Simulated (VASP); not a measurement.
# Atomic motion in the optical modes of MnSi

Brownleeite (MnSi), cubic, space group P2₁3 (No. 198), with a = 4.851 Å. The arrows show how the atoms move in one of the vibrations at the zone centre; half a period later all arrows turn round. Modes computed with PBEsol+U in VASP (6 × 6 × 6 k-points), at the computed lattice constants.

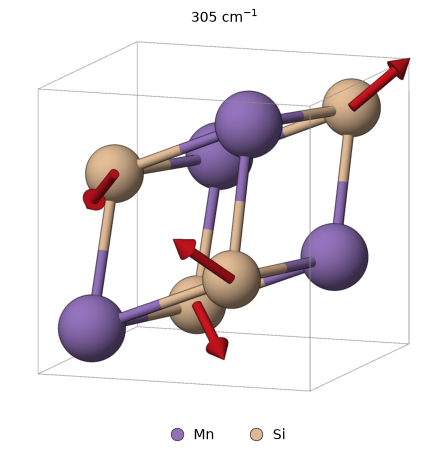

The mode at 305 cm⁻¹: Si has 99 % of the kinetic energy.

The run is spin-polarised.

Cost of the run (VASP, finite displacements, PBEsol+U, spin-polarised, MnSi, 8 atoms, k-mesh 6×6×6, cutoff 450 eV): 9.3 min of wall time on 8 MPI ranks of AMD EPYC 7R43 (Zen 3), shared host.
